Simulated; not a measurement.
# Single-point calculation, with input and output: WSe2

The run: single-point calculation of WSe2 (3 atoms in the cell). Method and program: DFT LDA, scalar-relativistic, plane waves, PAW, no spin polarisation.

The structure was made by swapping elements on the sites of another compound; it need not be a known phase. It belongs to a series of runs on one base structure; here: band edges sought over the zone. Figures and captions count atoms from 1; the log counts them from 0 in places.

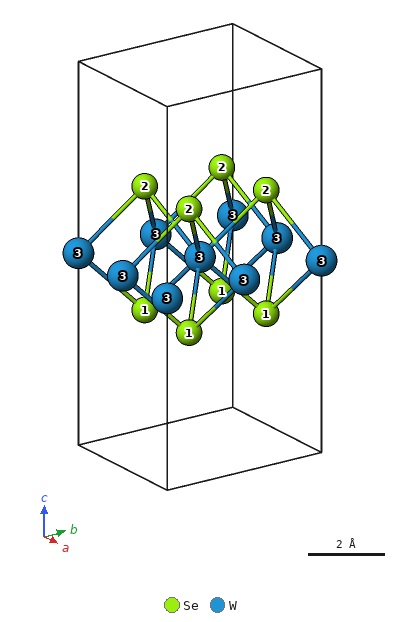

Figure 1. The structure as given in the input (ball-and-stick view of the 2 × 2 repeat of the cell, with the vacuum cut short, seen slightly off an axis; atoms are numbered from 1 in the order of the input). An atom can appear more than once, as a periodic image. Near neighbours in the periodic cell (some may lie outside the picture): Se has 3 W at 2.51 Å; W has 6 Se at 2.51 Å.

## The input
```yaml
crystal:
  lattice:
    - [3.247281648, 0.0, 0.0]
    - [-1.623640824, 2.8122284004, 0.0]
    - [0.0, 0.0, 16.6292486159]
  atoms:
    - { symbol: Se, position: [0.3333333333, 0.6666666667, 0.8998792587] }
    - { symbol: Se, position: [0.3333333333, 0.6666666667, 0.1001207413] }
    - { symbol: W, position: [0.0, 0.0, 0.0] }
basis:
  ecutwfc: 420
kpoints:
  mp_grid: { grid: [12, 12, 2] }
  band_path: { path: [VBM, CBM], npoints: 2 }
hamiltonian:
  xc: lda
scf:
  occupations: { method: gaussian, width: 0.02 }
output:
  forces: true
  stress: true
  eigenvalues: true
checkpoint:
  read: start.run
  write: ck
  compress: false
  write_wavefunctions: false
  write_every: 100000
```

Run on 1 thread of Arm Neoverse V2, 24 GiB of memory available, shared host.

Launched with:
```bash
dft run input.yaml --threads 1 --pin off --max-ram 2560MiB --backend cpu --events-out ev --progress --plain --runs-dir out
```

## What the program printed
```
Engine: dft, aarch64-unknown-linux-gnu
Pseudopotentials: kind: paw
Pseudopotential: Se, paw, valence charge 16, recommended cutoff 420 eV (normal), Se.paw
Pseudopotential: W, paw, valence charge 14, recommended cutoff 420 eV (normal), W.paw
Functional definition: SPW92
  exchange = slater_x
  correlation = pw_c
Crystal: 3 atoms, lattice volume = 151.860 Å³
Basis set: ecut = 420 eV, 3019 PW (Γ)
Bands: 28, of which v1, the nominal top of the filled ones, is band 23 counted from 1 (22 counted from 0)
Symmetry: 12 space group operations
Space group: P-6m2 (ITA 187), of the structure as read, at distance tolerance 5.3e-5 Å
k-points: 38 of 288 (time reversal used)
Non-local potential: Se, projectors of the file, l = 0: 2, l = 1: 2, l = 2: 3, l = 3: 1
Non-local potential: W, projectors of the file, l = 0: 3, l = 1: 2, l = 2: 2, l = 3: 1
PAW form: soft (Blöchl's): semilocal exchange-correlation on the pseudo side does not see the compensation charge
PAW frozen core: Se, regenerated for the run's functional, and the local potential with it (the file was generated under x = pbe(κ = 0.804, μ = 0.2195149727645171), c = pbe(β = 0.06672455060314922))
PAW frozen core: W, regenerated for the run's functional, and the local potential with it (the file was generated under x = pbe(κ = 0.804, μ = 0.2195149727645171), c = pbe(β = 0.06672455060314922))
PAW one-centre angular grid: Se, 590 points (default); XC on 64 Gauss nodes
PAW one-centre angular grid: W, 590 points (default); XC on 64 Gauss nodes
Initial density: read from a saved state, or passed on in memory by an earlier SCF of this step, an earlier step, the calling program or the single point that the run made first
Stability of the state it starts from, as read at its close in the unpolarized treatment: not read negative (Ritz values of 1 − χ₀K, real part plus size of imaginary part, from 0.98 to 1.4, by its mixing steps under the symmetry group of the SCF that read it)
Initial wavefunctions: pseudopotential atomic-orbital guess
Functional: x = slater, c = lda
iter 1 solved again at ethr=1.03e-7 eV; its pass at ethr=3.10e-3 eV (dr2=4.74e-5 eV) is discarded
SCF iter   1: F=—  HF=-20898.063730 eV  |F-HF|=—  |Δ(HF+E_count)|=         —  Δρ=8.30e-7  dr2=1.47e-9  ethr=1.03e-7  ⟨swp⟩=5.0  Hψ=8607  notcnv=0
eigensolver tolerance schedule: the retry pair's looser diagonalisation over-reported the residual by 32336.43 of it (diagonalisation noise at an unbounded share of the residual, at the tolerance the schedule requests for it); recorded, not acted on — ethr = c·dr2/N_el stays at c = 1.0e-1
preconditioner: auto → none  [insulator: Δε(μ)=1.691 eV  Ē_g=8.992 eV  σ=0.020 eV  W_gap=1.00  n_scr=16 (ndim 8)  ℏωp=12.8 eV  f_vac=0.601  D(μ)=0.00/eV (n_scr^D=0)  ε∞_Penn≈3.0]
SCF iter   2: F=-20898.063729 eV  HF=-20898.063729 eV  |F-HF|=3.77e-9  |Δ(HF+E_count)|=   1.03e-6  Δρ=7.85e-7  dr2=4.53e-9  ethr=3.19e-12  ⟨swp⟩=9.2  Hψ=5244  notcnv=0
SCF 1 converged in 2 iterations: F = -20898.063729 eV  dr2 = 4.53e-9
  greatest PAW one-centre occupation: 1.000 electrons in one spin orbital (limit 2), on the W atom at site 2 (counted from 0), in its partial waves of l = 0
NSCF: frozen V_eff on 7 k-points
NSCF: frozen V_eff on 7 k-points
NSCF: frozen V_eff on 4 k-points
NSCF: frozen V_eff on 4 k-points
NSCF: frozen V_eff on 4 k-points
NSCF: frozen V_eff on 3 k-points
NSCF: frozen V_eff on 7 k-points
NSCF: frozen V_eff on 1 k-points
NSCF: frozen V_eff on 3 k-points
NSCF: frozen V_eff on 2 k-points
NSCF: frozen V_eff on 6 k-points
NSCF: frozen V_eff on 3 k-points
SCF converged after 2 iterations
Free energy (F): -20898.063729 eV
Harris-Foulkes:  -20898.063729 eV  (|F-HF|=3.77e-9)
Internal energy: -20898.063729 eV  (E = F + TS)
E sigma→0 (E₀):  -20898.063729 eV
Fermi energy:    2.560011 eV
--- Per-component energies (eV) ---
  E_band       = -1346.087068
  E_kinetic    = 693.296395
  E_local      = -33051.084982  (includes V_loc(G=0)·N_el)
  E_nonlocal   = -1170.922224
  E_hartree    = 16162.543800
  E_xc         = -474.119467
  E_vxc        = -438.375104  (∫ρ·V_xc dr)
  E_paw        = -11964.088378  (= ΣΔE_a)
  E_vpaw       = 295.921352  (= ΣTr[D̂ρ^β])
  E_aug_tail   = -0.001297  (compensation charges beyond the density's cutoff)
  E_ewald      = 8901.594547
  E_core_change = 4.717877  (= ΣΔE_core)
  E_smearing   = -0.000000  (= −TS)
  E_closure    = 0.000000  (closes the sum)
  Σ components = -20898.063729   (vs F -20898.063729, Δ=0.00e0)
--- Forces (eV/Å), atoms counted from 1 ---
  atom   1  Se    -0.00000000     0.00000000     0.00075992
  atom   2  Se    -0.00000000     0.00000000    -0.00075992
  atom   3  W      0.00000000    -0.00000000     0.00000000
  max |Σ_I F_I| component: 1.85e-17 eV/Å
--- Stress (GPa, compression-positive) ---
       -0.002419      -0.000000      -0.000000
       -0.000000      -0.002419       0.000000
       -0.000000       0.000000      -0.002763
  P = ⅓ Tr σ = -0.0025 GPa (-0.025 kbar)
--- Band table (eV; the first three rows and the last of 38) ---
  k-point 0: bands = ["-72.1241", "-45.9264", "-45.9264", "-45.9258", "-45.9258", "-45.8949", "-45.8949", "-45.8935", "-45.8935", "-45.8821", "-45.8797", "-36.4384", "-36.2593", "-36.2593", "-13.2951", "-11.9716", "-4.6474", "-0.6402", "-0.6402", "-0.5588", "0.5527", "0.5527", "1.2720", "4.8539", "4.8539", "5.0519", "5.0519", "6.1450"]
  k-point 1: bands = ["-72.1241", "-45.9264", "-45.9264", "-45.9258", "-45.9258", "-45.8949", "-45.8949", "-45.8935", "-45.8935", "-45.8821", "-45.8797", "-36.4384", "-36.2593", "-36.2593", "-13.2951", "-11.9716", "-4.6474", "-0.6402", "-0.6402", "-0.5588", "0.5527", "0.5527", "1.2721", "4.8539", "4.8539", "5.0519", "5.0519", "6.2079"]
  k-point 2: bands = ["-72.1232", "-45.9264", "-45.9261", "-45.9258", "-45.9254", "-45.8949", "-45.8949", "-45.8938", "-45.8936", "-45.8819", "-45.8796", "-36.4345", "-36.2780", "-36.2636", "-13.1841", "-11.9167", "-4.5056", "-0.9621", "-0.8003", "-0.5300", "0.3660", "0.5919", "1.2525", "4.5392", "4.5882", "4.9044", "5.0444", "6.4858"]
  k-point 37: bands = ["-72.1098", "-45.9244", "-45.9229", "-45.9227", "-45.9226", "-45.8971", "-45.8961", "-45.8950", "-45.8948", "-45.8795", "-45.8768", "-36.4650", "-36.4336", "-36.3726", "-10.8295", "-10.7678", "-3.8610", "-3.6744", "-2.7645", "-2.0192", "-1.6442", "-0.6601", "1.7145", "3.4594", "4.5331", "5.4163", "6.9576", "7.5662"]
```

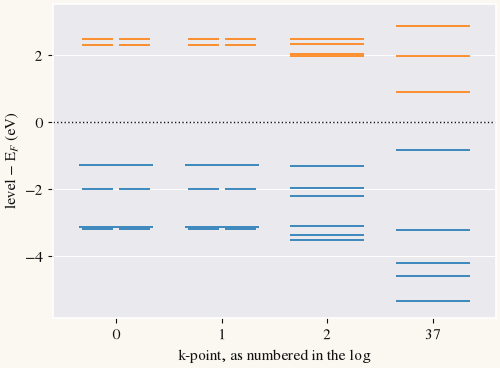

Figure 2. Kohn–Sham levels near the Fermi level (dotted) at the few k-points that the log prints; levels within 0.02 eV of each other stand side by side. Among these points the highest filled and lowest empty levels are 1.74 eV apart; the gap on the full mesh, 1.69 eV, has an edge at a point that isn't printed.

## Results in brief

- outcome: converged
- space group (tolerance 0.01 Å): P-6m2 (187)
- electrons treated: 46
- free energy: −20898.0637 eV
- Fermi energy: 2.560 eV
- gap on the k-point mesh: 1.69 eV
- gap on the band path: 1.68 eV
- pressure: 0.00 GPa
- largest force (length of the vector): 0.001 eV/Å
- wall time: 17 s
- peak memory: 0.4 GiB

Spin–orbit coupling is left out, which matters for W.
